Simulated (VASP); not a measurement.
# Density of states of Pt

Pt in the cubic space group Fm3̄m, with a = 3.897 Å. Computed with SCAN in VASP (17 × 17 × 17 k-points). The cell was relaxed with SCAN. Zero is the Fermi level.

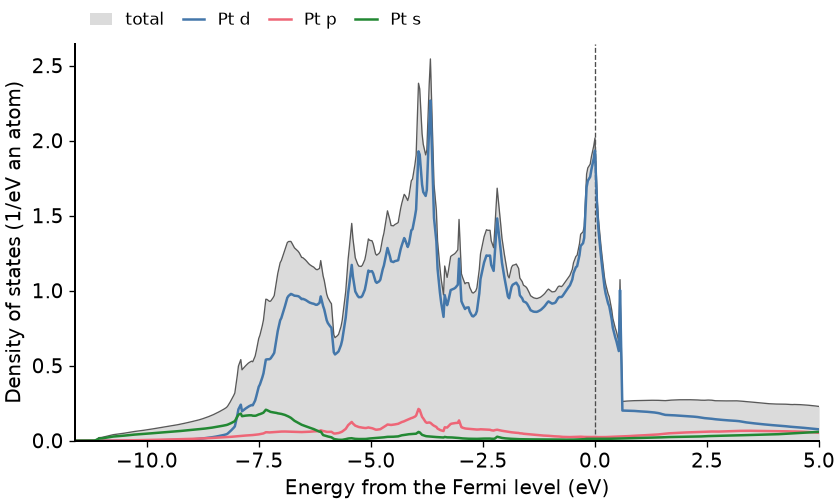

At the Fermi level there are 2.0 states per eV and atom; within 0.3 eV of it the states are almost all Pt d. The filled states reach without a break from zero down to about −11.1 eV and hold 10 electrons an atom; taken together they are mostly Pt d (about 80 %). The curves by orbital and the shares of the total count only what lies inside spheres round the atoms; the rest lies between them. Spin–orbit coupling is left out; with Pt in the crystal it would split and shift some of these bands.

Measured cost: 65 s on 2 MPI ranks of Intel Xeon Platinum 8259CL at 2.50GHz (Skylake/Cascade Lake), shared host (VASP, SCF and DOS, SCAN, Pt, 1 atom, k-mesh 17×17×17, cutoff 400 eV).
